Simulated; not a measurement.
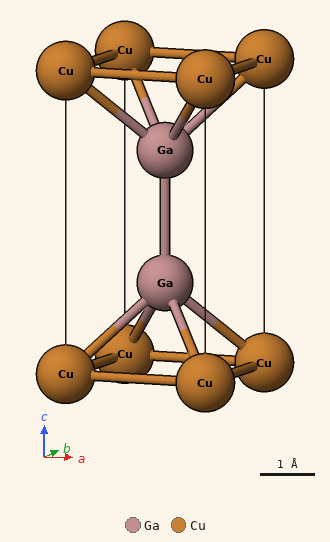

The structure (ball-and-stick view of the cell of the calculation, seen slightly off an axis). An atom can appear more than once, as a periodic image. Near neighbours in the periodic cell (some may lie outside the picture): Ga has 4 Cu at 2.59 Å and 1 Ga at 2.52 Å; Cu has 4 Cu at 2.85 Å and 8 Ga at 2.59 Å.

Ga2Cu: single-point calculation

System: Ga2Cu (P4/mmm, 3 atoms in the cell).
Method: DFT, r2SCAN, dispersion d3bjatm, plane waves, PAW, no spin polarisation.

The structure derives from an entry of the Crystallography Open Database.

Output
```
Engine: dft, aarch64-unknown-linux-gnu
Pseudopotentials: kind: paw
Pseudopotential: Ga, paw, valence charge 13, recommended cutoff 500 eV (meta_gga), Ga.paw
Pseudopotential: Cu, paw, valence charge 19, recommended cutoff 500 eV (meta_gga), Cu.paw
Functional definition: r2SCAN
  parameter k0 = 0.174
  parameter k1 = 0.065
  parameter a1 = 4.9479
  exchange = r2scan_x(k0 = k0, k1 = k1, a1 = a1)
  correlation = r2scan_c
Crystal: 3 atoms, lattice volume = 46.764 Å³
Basis set: ecut = 500 eV, 1189 PW (Γ), exchange–correlation on 96×96×180 points (64 copies of the dense FFT grid, shifted against one another)
Bands: 27, of which v1, the nominal top of the filled ones, is band 23 counted from 1 (22 counted from 0)
Symmetry: 16 space group operations
Space group: P4/mmm (ITA 123), of the structure as read, at distance tolerance 3.6e-5 Å
k-points: 112 of 864
Non-local potential: Ga, projectors of the file, l = 0: 2, l = 1: 2, l = 2: 3, l = 3: 1
Non-local potential: Cu, projectors of the file, l = 0: 3, l = 1: 2, l = 2: 3, l = 3: 1
PAW form: soft (Blöchl's): semilocal exchange-correlation on the pseudo side does not see the compensation charge
PAW frozen core: Ga, regenerated for the run's functional (the file was generated under x = pbe(κ = 0.804, μ = 0.2195149727645171), c = pbe(β = 0.06672455060314922))
PAW frozen core: Cu, regenerated for the run's functional (the file was generated under x = pbe(κ = 0.804, μ = 0.2195149727645171), c = pbe(β = 0.06672455060314922))
PAW one-centre angular grid: Ga, 590 points (default); XC on 160 Gauss nodes
PAW one-centre angular grid: Cu, 590 points (default); XC on 160 Gauss nodes
Initial density: superposition of atomic densities (neutral atoms: chi_scale 0, normalization atom), corrected by the library's trained network
Initial wavefunctions: pseudopotential atomic-orbital guess
Functional: x = r2scan, c = r2scan; τ floored in thin density (d = 2e-4 eV/Å³)
SCF iter   1: F=—  HF=-14212.475223 eV  |F-HF|=—  |Δ(HF+E_count)|=         —  Δρ=2.32e-2  dr2=1.47e-1  dr2_τ=3.01e-3  ethr=1.77e-3  ⟨swp⟩=5.4  Hψ=11149  notcnv=0
preconditioner: auto → LDOS  [metal: Δε(μ)=0.023 eV  Ē_g=15.178 eV  σ=0.050 eV  W_gap=0.25  n_scr=16 (ndim 8)  ℏωp=33.0 eV  f_vac=0.012  D(μ)=0.47/eV (n_scr^D=2)  β→1.0]
SCF iter   2: F=—  HF=-14212.605504 eV  |F-HF|=—  |Δ(HF+E_count)|=   1.30e-1  Δρ=4.54e-2  dr2=5.79e-1  dr2_τ=2.71e-3  ethr=3.27e-4  ⟨swp⟩=3.0  Hψ=7230  notcnv=0  defer=53  recentre
preconditioner: auto → none  [insulator: Δε(μ)=0.116 eV  Ē_g=14.740 eV  σ=0.050 eV  W_gap=0.86  n_scr=16 (ndim 8)  ℏωp=33.0 eV  f_vac=0.010  D(μ)=0.26/eV (n_scr^D=0)  ε∞_Penn≈6.0  β→0.5]
SCF iter   3: F=—  HF=-14212.469450 eV  |F-HF|=—  |Δ(HF+E_count)|=   1.36e-1  Δρ=6.37e-3  dr2=1.19e-2  dr2_τ=7.75e-5  ethr=3.27e-4  ⟨swp⟩=2.5  Hψ=6475  notcnv=0  defer=54
SCF iter   4: F=—  HF=-14212.468917 eV  |F-HF|=—  |Δ(HF+E_count)|=   5.34e-4  Δρ=2.30e-3  dr2=2.07e-3  dr2_τ=1.04e-5  ethr=2.65e-5  ⟨swp⟩=2.0  Hψ=4676  notcnv=0  defer=53
SCF iter   5: F=—  HF=-14212.468594 eV  |F-HF|=—  |Δ(HF+E_count)|=   3.23e-4  Δρ=3.73e-4  dr2=5.37e-5  dr2_τ=1.59e-6  ethr=4.60e-6  ⟨swp⟩=2.0  Hψ=3757  notcnv=0  defer=53
SCF iter   6: F=—  HF=-14212.468593 eV  |F-HF|=—  |Δ(HF+E_count)|=   7.25e-7  Δρ=1.83e-4  dr2=1.21e-5  dr2_τ=9.29e-8  ethr=1.19e-7  ⟨swp⟩=2.2  Hψ=4346  notcnv=0  defer=53
SCF iter   7: F=—  HF=-14212.468595 eV  |F-HF|=—  |Δ(HF+E_count)|=   2.03e-6  Δρ=7.38e-5  dr2=2.09e-6  dr2_τ=2.32e-8  ethr=2.69e-8  ⟨swp⟩=2.0  Hψ=3962  notcnv=0  defer=53
SCF iter   8: F=—  HF=-14212.468595 eV  |F-HF|=—  |Δ(HF+E_count)|=   2.86e-7  Δρ=2.73e-5  dr2=3.73e-7  dr2_τ=1.80e-9  ethr=4.64e-9  ⟨swp⟩=2.0  Hψ=3551  notcnv=0  defer=53
SCF iter   9: F=-14212.468595 eV  HF=-14212.468595 eV  |F-HF|=1.25e-8  |Δ(HF+E_count)|=   3.97e-8  Δρ=5.57e-6  dr2=2.28e-8  dr2_τ=7.36e-11  ethr=2.22e-10  ⟨swp⟩=6.1  Hψ=11981  notcnv=0
SCF 1 converged in 9 iterations: F = -14212.468595 eV  dr2 = 2.28e-8
  greatest PAW one-centre occupation: 1.000 electrons in one spin orbital (limit 2), on the Cu atom at site 2 (counted from 0), in its partial waves of l = 0
SCF converged after 9 iterations
Free energy (F): -14212.468595 eV
Harris-Foulkes:  -14212.468595 eV  (|F-HF|=1.25e-8)
Internal energy: -14212.468113 eV  (E = F + TS)
E sigma→0 (E₀):  -14212.468354 eV
Entropy (-TS):   -0.000482 eV (-0.161 meV/atom)
Fermi energy:    12.259608 eV
--- Per-component energies (eV) ---
  E_band       = -508.523869
  E_kinetic    = 529.382248
  E_local      = -8752.714812  (includes V_loc(G=0)·N_el)
  E_nonlocal   = 1245.709013
  E_hartree    = 4016.522786
  E_xc         = -208.914683
  E_vxc        = -244.739596  (∫ρ·V_xc dr)
  E_paw        = -5682.253047  (= ΣΔE_a)
  E_vpaw       = -1334.786273  (= ΣTr[D̂ρ^β])
  E_aug_tail   = 0.000054  (compensation charges beyond the density's cutoff)
  E_vtau       = 15.592247  (kinetic-family band-sum trace: ∫τ·v_τ [+ j·A + Jᵃ·Aᵃ] dr)
  E_ewald      = -5358.135252
  E_disp       = -0.457173  (pairwise vdW)
  E_core_change = -1.607248  (= ΣΔE_core)
  E_smearing   = -0.000482  (= −TS)
  E_closure    = 0.000000  (closes the sum)
  Σ components = -14212.468595   (vs F -14212.468595, Δ=0.00e0)
--- Forces (eV/Å), atoms counted from 1 ---
  atom   1  Ga    -0.00000000     0.00000000     0.00424788
  atom   2  Ga     0.00000000     0.00000000    -0.00424788
  atom   3  Cu    -0.00000000     0.00000000     0.00000000
  max |Σ_I F_I| component: 6.94e-18 eV/Å
--- Stress (GPa, compression-positive) ---
       -3.817071      -0.000000       0.000000
       -0.000000      -3.817071      -0.000000
        0.000000      -0.000000      -3.797355
  P = ⅓ Tr σ = -3.8105 GPa (-38.105 kbar)
```

This output came from the following input.

Input file
```yaml
crystal:
  lattice:
    - [2.8483814097, 0.0, 0.0]
    - [0.0, 2.8483814097, 0.0]
    - [0.0, 0.0, 5.7638857873]
  atoms:
    - { symbol: Ga, position: [0.5, 0.5, 0.2817219916] }
    - { symbol: Ga, position: [0.5, 0.5, 0.7182780084] }
    - { symbol: Cu, position: [0.0, 0.0, 0.0] }
basis:
  ecutwfc: 500
  ecutrho_ratio: 4
kpoints:
  mp_grid: { grid: [12, 12, 6] }
hamiltonian:
  xc: r2scan
  dispersion: d3bjatm
scf:
  occupations: { method: gaussian, width: 0.05 }
output:
  forces: true
  stress: true
```

Launch command:
```bash
dft run input.yaml --threads 4 --pin off --max-ram 9216MiB --backend cpu --events-out ev --progress --plain --runs-dir out
```

Key numbers

```json
{"quantity": "outcome", "value": "converged"}
{"quantity": "space group (tolerance 0.01 Å)", "value": "P4/mmm (123)"}
{"quantity": "electrons treated", "value": "45"}
{"quantity": "free energy", "value": "−14212.4686 eV"}
{"quantity": "Fermi energy", "value": "12.260 eV"}
{"quantity": "pressure", "value": "−3.81 GPa"}
{"quantity": "largest force (length of the vector)", "value": "0.004 eV/Å"}
{"quantity": "hardware", "value": "4 threads of Arm Neoverse V1, 24 GiB of memory available, shared host"}
{"quantity": "wall time", "value": "7.3 s (CPU time 26 s)"}
{"quantity": "peak memory", "value": "0.55 GiB"}
```

Notes

Settings chosen away from the usual ones: hamiltonian.dispersion = "d3bjatm".
